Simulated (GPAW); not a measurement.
# Rb₂O₂: electron bands

Rb₂O₂ (space group Immm, No. 71); a = 4.201 Å, b = 5.983 Å and c = 7.075 Å. The plot shows bands computed with LDA in GPAW (a plane-wave cutoff of 600 eV). Dots are the computed points. Zero is the top of the valence band.

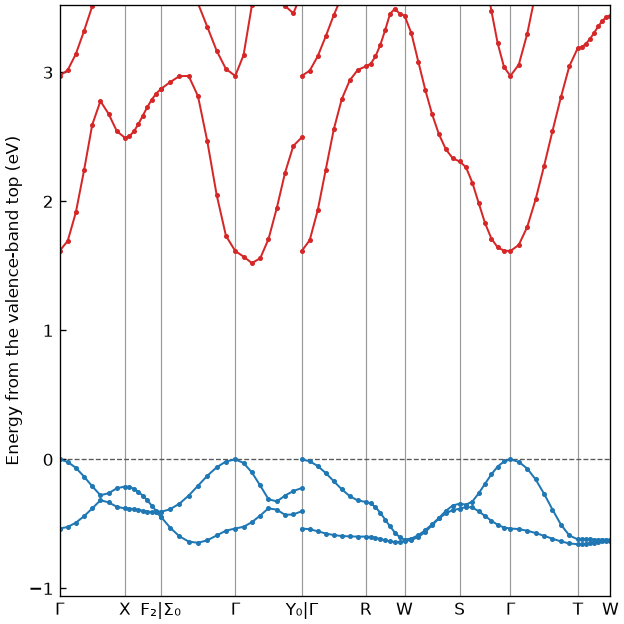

## Exercises

1. Where on the path does the valence band peak?
2. Where does the lowest empty state lie?
3. Is the gap on this path direct, and how large is it?

## Answers

1. At Γ.
2. Between Γ and Y₀ (about 25 % of the way from Γ).
3. Indirect, 1.52 eV; the smallest vertical gap is 1.60 eV.

LDA as a rule gives too small a gap, so the measured one is probably larger.

Wall times in the study that this comes from, which may hold more runs than are used here (GPAW, LDA, RbO, 4 atoms, cutoff 600 eV), all on 4 MPI ranks of Arm Neoverse V2, shared host:

| run | k-mesh | wall time |
| --- | --- | --- |
| SCF | 8×8×8 | 33 s |
| bands | – | 35 s |

Each time is that of one step. Some steps read the files of earlier runs, which need not all be listed here.
